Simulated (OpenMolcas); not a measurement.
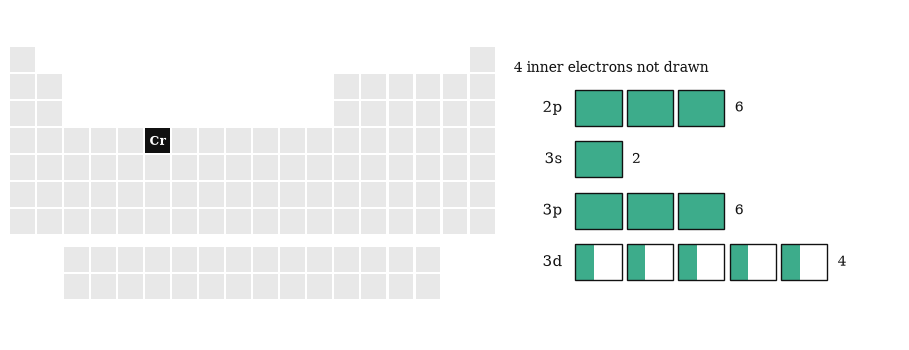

Left, the place of chromium in the periodic table; right, the outer shells of the leading configuration of the lowest level: a box for each of the 2l + 1 orbitals, shaded by the share of the shell that is filled, with the electron count at the right.

Cr²⁺: multiconfigurational calculation (part 1 of 2)

System: Cr²⁺, among 6 point charges of −2 e at 1.69 Å, tetragonal octahedron (D4h), axial distortion 1.09, whose field is part of the energies.
Method: state-averaged CASSCF, active space 4 electrons in the shell 3d, basis ANO-RCC-VTZP, DKH2 scalar Hamiltonian, spin-orbit coupling by RASSI with atomic mean-field integrals (OpenMolcas).

## Key numbers

- outcome: converged
- energy of the lowest spin-free term: −1056.28259 hartree
- energy of the lowest spin-orbit level: −1056.28266 hartree
- largest spread among components of a term: 0.0 cm⁻¹
- hardware: 1 thread of Arm Neoverse V1, 24 GiB of memory available, shared host
- wall time: 63 s

## Notes

Without dynamic correlation the splittings between terms come out too large, often by 20 to 50 %. Limits: point charges lack covalency, field too small at true ligand charges; small active space favours high spin, ground spin may be wrong.

## The input
```
&GATEWAY
Coord
1

Cr 0.0 0.0 0.0
Basis=ANO-RCC-VTZP
Group=XYZ
NoMove
AngMom=0.0 0.0 0.0
AMFI
XField
3 Angstrom 0
1.690000 0.000000 0.000000 -2.000000
0.000000 1.690000 0.000000 -2.000000
0.000000 0.000000 1.842100 -2.000000
&SEWARD
&RASSCF
FileOrb=start.orb
Symmetry=1
Spin=5
nActEl=4 0 0
Inactive=3 6
Ras2=5 0
CIRoot=5 5 1
SDav=5
CIMx=300
Iter=120 100
PrWF=0.3
OrbListing=Nothing
MaxOrb=0
SupSym
1
15 4 5 6 7 8 12 13 14 15 16 17 18 19 20 21
0
>>> COPY $Project.JobIph JOB001
&RASSCF
FileOrb=start.orb
Symmetry=1
Spin=3
nActEl=4 0 0
Inactive=3 6
Ras2=5 0
CIRoot=45 45 1
SDav=45
CIMx=300
Iter=120 100
PrWF=0.3
OrbListing=Nothing
MaxOrb=0
SupSym
1
15 4 5 6 7 8 12 13 14 15 16 17 18 19 20 21
0
>>> COPY $Project.JobIph JOB002
&RASSCF
FileOrb=start.orb
Symmetry=1
Spin=1
nActEl=4 0 0
Inactive=3 6
Ras2=5 0
CIRoot=50 50 1
SDav=50
CIMx=300
Iter=120 100
PrWF=0.3
OrbListing=Nothing
MaxOrb=0
SupSym
1
15 4 5 6 7 8 12 13 14 15 16 17 18 19 20 21
0
LevShft=1.5
>>> COPY $Project.JobIph JOB003
&RASSI
NrOfJobIphs=3 5 45 50
1 2 3 4 5
1 2 3 4 5 6 7 8 9 10 11 12 13 14 15 16 17 18 19 20 21 22 23 24 25 26 27
28 29 30 31 32 33 34 35 36 37 38 39 40 41 42 43 44 45
1 2 3 4 5 6 7 8 9 10 11 12 13 14 15 16 17 18 19 20 21 22 23 24 25 26 27
28 29 30 31 32 33 34 35 36 37 38 39 40 41 42 43 44 45 46 47 48 49 50
IphNames
JOB001
JOB002
JOB003
EJob
SpinOrbit
DIPRint=1.0
SOCoupling=1000.0
Subsets=2
Property=9
'ANGMOM' 1 'ANGMOM' 2 'ANGMOM' 3 'MLTPL  1' 1 'MLTPL  1' 2 'MLTPL  1' 3
'AMFI' 1 'AMFI' 2 'AMFI' 3
SOProperty=3
'ANGMOM' 1 'ANGMOM' 2 'ANGMOM' 3
```

The file start.orb holds starting orbitals from an earlier step. A driver script formed the levels outside the program, from RASSI's spin-orbit matrix and the active-space energies, averaged over the components of each term or state.

Launched with:
```bash
OMP_NUM_THREADS=1 MOLCAS_MEM=1689 MOLCAS_PROJECT=a pymolcas a.inp > a.log  # once for each step of the input, in one work folder
```

## The program's output (extracts)
```
--- SEWARD ---
Basis set label: CR.ANO-RCC...6S5P3D2F1G.

      Electronic valence basis set:
      ------------------
      Associated Effective Charge  24.000000 au
      Associated Actual Charge     24.000000 au
      Nuclear Model: Point charge

      Shell  nPrim  nBasis  Cartesian Spherical Contaminant
         s      21       6        X
         p      15       5        X
         d      10       3                 X
         f       6       2                 X
         g       4       1                 X
                  Relativistic Douglas-Kroll-Hess integrals:
                    - DKH order of Hamiltonian: 2
                    - DKH order of Properties : 0
                  Atomic mean-field integrals
--- RASSCF ---
Wave function specifications:
      -----------------------------

      Number of closed shell electrons          18
      Number of electrons in active shells       4
      Max number of holes in RAS1 space          0
      Max nr of electrons in RAS3 space          0
      Number of inactive orbitals                9
      Number of active orbitals                  5
      Number of secondary orbitals              45
      Spin quantum number                      2.0
      State symmetry                             1
Orbital specifications:
      -----------------------

      Symmetry species                           1   2
                                                ag  au
      Frozen orbitals                            0   0
      Inactive orbitals                          3   6
      Active orbitals                            5   0
      RAS1 orbitals                              0   0
      RAS2 orbitals                              5   0
      RAS3 orbitals                              0   0
      Secondary orbitals                        22  23
      Deleted orbitals                           0   0
      Number of basis functions                 30  29
      Number of CSFs                             5
      Number of root(s) required                 5
      Iter CI   SX   CI       RASSCF       Energy    max ROT     max BLB   max BLB  Level Ln srch  Step   QN
          iter iter root      energy       change     param      element    value   shift minimum  type update
 Nr of preliminary CI iterations:   1
      Total energies have been shifted. Add                -1000.00 au
        1   1   14    0   -56.15761269    0.00E+00   2.24E-01*   4  10 2 -1.79E-01*  0.00   0.00    SX    NO
        2   1   19    0   -56.21310473   -5.55E-02* -2.97E-01*   6  12 2  1.43E-01*  0.00   0.00    SX    NO
        3   1   14    0   -56.12851009    8.46E-02*  2.54E-01*   4  10 2 -2.35E-01*  0.00   0.00    SX    NO
        4   1   19    0   -56.19393071   -6.54E-02* -2.31E-01*   6  12 2  2.37E-01*  0.00   0.00    SX    NO
        5   1   14    0   -56.14569137    4.82E-02*  6.92E-02    6  12 2 -2.33E-01*  0.00   0.41    LS   YES
        6   1   15    0   -56.21141188   -6.57E-02*  1.05E-01*   6  12 2 -8.93E-02*  0.00   1.97    QN   YES
        7   1   16    0   -56.23697700   -2.56E-02*  7.43E-03    1  10 2  7.66E-03*  0.00   1.00    QN   YES
        8   1   15    0   -56.23716343   -1.86E-04* -1.39E-03    6  12 2  3.91E-03*  0.00   1.15    QN   YES
        9   1   13    0   -56.23718079   -1.74E-05* -7.60E-04    2  11 2 -6.14E-04*  0.00   0.89    QN   YES
       10   1   11    0   -56.23718152   -7.38E-07*  3.01E-04    4  12 1 -1.31E-04*  0.00   0.78    QN   YES
       11   1    9    0   -56.23718164   -1.18E-07*  5.09E-05    2  11 2  5.54E-05   0.00   0.85    QN   YES
       12   1    7    0   -56.23718165   -6.58E-09   5.83E-06    3  12 2 -7.03E-06   0.00   0.94    QN   YES
      Convergence after 12 iterations
       13   1    7    0   -56.23718165   -7.21E-11   5.83E-06    6  19 1 -3.81E-07   0.00   0.94    QN   YES
      Natural orbitals and occupation numbers for root  1
      sym 1:   0.000000   1.000000   1.000000   1.000000   1.000000
      Natural orbitals and occupation numbers for root  2
      sym 1:   1.000000   1.000000  -0.000000   1.000000   1.000000
      Natural orbitals and occupation numbers for root  3
      sym 1:   0.000000   1.000000   1.000000   1.000000   1.000000
::    RASSCF root number  1 Total energy:  -1056.28258618
::    RASSCF root number  2 Total energy:  -1056.25600614
::    RASSCF root number  3 Total energy:  -1056.22601383
::    RASSCF root number  4 Total energy:  -1056.21065104
::    RASSCF root number  5 Total energy:  -1056.21065104
--- RASSCF ---
Wave function specifications:
      -----------------------------

      Number of closed shell electrons          18
      Number of electrons in active shells       4
      Max number of holes in RAS1 space          0
      Max nr of electrons in RAS3 space          0
      Number of inactive orbitals                9
      Number of active orbitals                  5
      Number of secondary orbitals              45
      Spin quantum number                      1.0
      State symmetry                             1
Orbital specifications:
      -----------------------

      Symmetry species                           1   2
                                                ag  au
      Frozen orbitals                            0   0
      Inactive orbitals                          3   6
      Active orbitals                            5   0
      RAS1 orbitals                              0   0
      RAS2 orbitals                              5   0
      RAS3 orbitals                              0   0
      Secondary orbitals                        22  23
      Deleted orbitals                           0   0
      Number of basis functions                 30  29
      Number of CSFs                            45
      Number of root(s) required                45
      Iter CI   SX   CI       RASSCF       Energy    max ROT     max BLB   max BLB  Level Ln srch  Step   QN
          iter iter root      energy       change     param      element    value   shift minimum  type update
 Nr of preliminary CI iterations:   1
      Total energies have been shifted. Add                -1000.00 au
        1   1   14    0   -56.10927200    0.00E+00  -6.60E-02    6  14 1 -1.76E-02*  0.00   0.00    SX    NO
        2   1   16    0   -56.10669931    2.57E-03*  9.18E-02    4  12 2 -5.02E-02*  0.00   0.00    SX    NO
        3   1   20    0   -56.10329135    3.41E-03* -1.62E-01*   4  12 2  7.24E-02*  0.00   0.00    SX    NO
        4   1   14    0   -56.07808870    2.52E-02* -1.92E-01*   4  12 2 -1.30E-01*  0.00   0.00    SX    NO
        5   1   22    0   -56.08235313   -4.26E-03*  1.31E-01*   4  12 2  1.63E-01*  0.00   0.50    SX   YES
        6   1   16    0   -56.10670598   -2.44E-02*  2.17E-02    5  13 1  2.37E-02*  0.00   0.75    QN   YES
        7   1   16    0   -56.10969769   -2.99E-03*  4.80E-02    4  12 2 -1.99E-02*  0.00   2.06    SX   YES
        8   1   19    0   -56.10983097   -1.33E-04*  4.95E-02    4  12 2  3.18E-02*  0.00   0.51    SX   YES
        9   1   16    0   -56.10902723    8.04E-04* -4.00E-02    4  12 2 -3.31E-02*  0.00   0.45    SX   YES
       10   1   16    0   -56.11079546   -1.77E-03*  1.36E-02    4  12 2  1.83E-02*  0.00   0.69    QN   YES
       11   1   14    0   -56.11120143   -4.06E-04*  2.53E-03    5  13 1  1.36E-03*  0.00   0.86    QN   YES
       12   1   10    0   -56.11121609   -1.47E-05* -3.75E-04    5  13 1  2.33E-04*  0.00   1.14    QN   YES
       13   1    9    0   -56.11121635   -2.58E-07*  8.05E-06    3  10 1  2.83E-05   0.00   0.99    QN   YES
       14   1    7    0   -56.11121635   -8.84E-10   1.54E-06    3  10 1  5.04E-06   0.00   1.17    QN   YES
      Convergence after 14 iterations
       15   1    7    0   -56.11121635   -2.80E-11   1.54E-06    6  19 1 -2.90E-07   0.00   1.17    QN   YES
      Natural orbitals and occupation numbers for root  1
      sym 1:   0.986064   1.925504   1.013702   0.052690   0.022041
      Natural orbitals and occupation numbers for root  2
      sym 1:   0.986064   1.013702   1.925504   0.052690   0.022041
      Natural orbitals and occupation numbers for root  3
      sym 1:   1.837091   0.999997   0.999997   0.154111   0.008803
::    RASSCF root number  1 Total energy:  -1056.22880223
::    RASSCF root number  2 Total energy:  -1056.22880223
::    RASSCF root number  3 Total energy:  -1056.21697695
::    RASSCF root number  4 Total energy:  -1056.19855770
::    RASSCF root number  5 Total energy:  -1056.19669420
::    RASSCF root number  6 Total energy:  -1056.19212029
::    RASSCF root number  7 Total energy:  -1056.19212029
::    RASSCF root number  8 Total energy:  -1056.19143964
::    RASSCF root number  9 Total energy:  -1056.18815543
::    RASSCF root number 10 Total energy:  -1056.18815543
::    RASSCF root number 11 Total energy:  -1056.18443841
::    RASSCF root number 12 Total energy:  -1056.17806628
::    RASSCF root number 13 Total energy:  -1056.16927902
::    RASSCF root number 14 Total energy:  -1056.15726596
::    RASSCF root number 15 Total energy:  -1056.15152964
::    RASSCF root number 16 Total energy:  -1056.14993459
::    RASSCF root number 17 Total energy:  -1056.14993459
::    RASSCF root number 18 Total energy:  -1056.14651352
::    RASSCF root number 19 Total energy:  -1056.14285210
::    RASSCF root number 20 Total energy:  -1056.12706135
::    RASSCF root number 21 Total energy:  -1056.12706135
::    RASSCF root number 22 Total energy:  -1056.12581912
::    RASSCF root number 23 Total energy:  -1056.12581912
::    RASSCF root number 24 Total energy:  -1056.12231837
::    RASSCF root number 25 Total energy:  -1056.11044190
::    RASSCF root number 26 Total energy:  -1056.10867370
::    RASSCF root number 27 Total energy:  -1056.10602008
::    RASSCF root number 28 Total energy:  -1056.10453744
::    RASSCF root number 29 Total energy:  -1056.10453744
::    RASSCF root number 30 Total energy:  -1056.09716580
--- RASSCF ---
Wave function specifications:
      -----------------------------

      Number of closed shell electrons          18
      Number of electrons in active shells       4
      Max number of holes in RAS1 space          0
      Max nr of electrons in RAS3 space          0
      Number of inactive orbitals                9
      Number of active orbitals                  5
      Number of secondary orbitals              45
      Spin quantum number                      0.0
      State symmetry                             1
Orbital specifications:
      -----------------------

      Symmetry species                           1   2
                                                ag  au
      Frozen orbitals                            0   0
      Inactive orbitals                          3   6
      Active orbitals                            5   0
      RAS1 orbitals                              0   0
      RAS2 orbitals                              5   0
      RAS3 orbitals                              0   0
      Secondary orbitals                        22  23
      Deleted orbitals                           0   0
      Number of basis functions                 30  29
      Number of CSFs                            50
      Number of root(s) required                50
      Iter CI   SX   CI       RASSCF       Energy    max ROT     max BLB   max BLB  Level Ln srch  Step   QN
          iter iter root      energy       change     param      element    value   shift minimum  type update
 Nr of preliminary CI iterations:   1
      Total energies have been shifted. Add                -1000.00 au
        1   1    8    0   -56.04918344    0.00E+00  -7.29E-03    7  14 1  8.13E-03*  0.55   0.00    SX    NO
        2   1   10    0   -56.04957500   -3.92E-04* -1.05E-03    4  12 2 -8.87E-03*  0.54   0.00    SX    NO
        3   1    9    0   -56.04963198   -5.70E-05*  1.20E-03    1  12 2 -1.09E-03*  0.54   0.00    SX    NO
        4   1    9    0   -56.04964137   -9.39E-06* -1.70E-04    4  12 2 -1.54E-03*  0.54   0.00    SX    NO
        5   1    7    0   -56.04964301   -1.64E-06*  2.74E-04    4  12 1 -2.12E-04*  0.54   1.01    QN   YES
        6   1    7    0   -56.04964336   -3.54E-07*  8.59E-05    4  12 1 -5.40E-05   0.54   1.21    QN   YES
        7   1    6    0   -56.04964338   -1.59E-08*  2.31E-05    7  14 1 -1.13E-05   0.54   1.12    QN   YES
        8   1    6    0   -56.04964338   -1.41E-09   1.60E-05    7  14 1 -5.59E-06   0.54   1.72    QN   YES
      Convergence after  8 iterations
        9   1    6    0   -56.04964338   -4.65E-10   1.60E-05    4  15 2  1.88E-06   0.54   1.72    QN   YES
      Natural orbitals and occupation numbers for root  1
      sym 1:   1.731898   0.383963   0.104677   0.047564   1.731898
      Natural orbitals and occupation numbers for root  2
      sym 1:   1.913580   0.981898   0.066703   0.022979   1.014839
      Natural orbitals and occupation numbers for root  3
      sym 1:   1.913580   1.014839   0.066703   0.022979   0.981898
::    RASSCF root number  1 Total energy:  -1056.18901294
::    RASSCF root number  2 Total energy:  -1056.18852180
::    RASSCF root number  3 Total energy:  -1056.18852180
::    RASSCF root number  4 Total energy:  -1056.17791096
::    RASSCF root number  5 Total energy:  -1056.17429142
::    RASSCF root number  6 Total energy:  -1056.16272979
::    RASSCF root number  7 Total energy:  -1056.15581443
::    RASSCF root number  8 Total energy:  -1056.15581443
::    RASSCF root number  9 Total energy:  -1056.15055434
::    RASSCF root number 10 Total energy:  -1056.14651938
::    RASSCF root number 11 Total energy:  -1056.14270038
::    RASSCF root number 12 Total energy:  -1056.14171626
::    RASSCF root number 13 Total energy:  -1056.14171626
::    RASSCF root number 14 Total energy:  -1056.12423725
::    RASSCF root number 15 Total energy:  -1056.12083325
::    RASSCF root number 16 Total energy:  -1056.09978097
::    RASSCF root number 17 Total energy:  -1056.09253511
::    RASSCF root number 18 Total energy:  -1056.09200538
::    RASSCF root number 19 Total energy:  -1056.09200538
::    RASSCF root number 20 Total energy:  -1056.08519082
::    RASSCF root number 21 Total energy:  -1056.08519082
::    RASSCF root number 22 Total energy:  -1056.08217748
::    RASSCF root number 23 Total energy:  -1056.08061805
::    RASSCF root number 24 Total energy:  -1056.07506808
::    RASSCF root number 25 Total energy:  -1056.07169945
::    RASSCF root number 26 Total energy:  -1056.06010773
::    RASSCF root number 27 Total energy:  -1056.06010773
::    RASSCF root number 28 Total energy:  -1056.05877799
::    RASSCF root number 29 Total energy:  -1056.04416617
::    RASSCF root number 30 Total energy:  -1056.04298934
```

(Continued in part 2.)
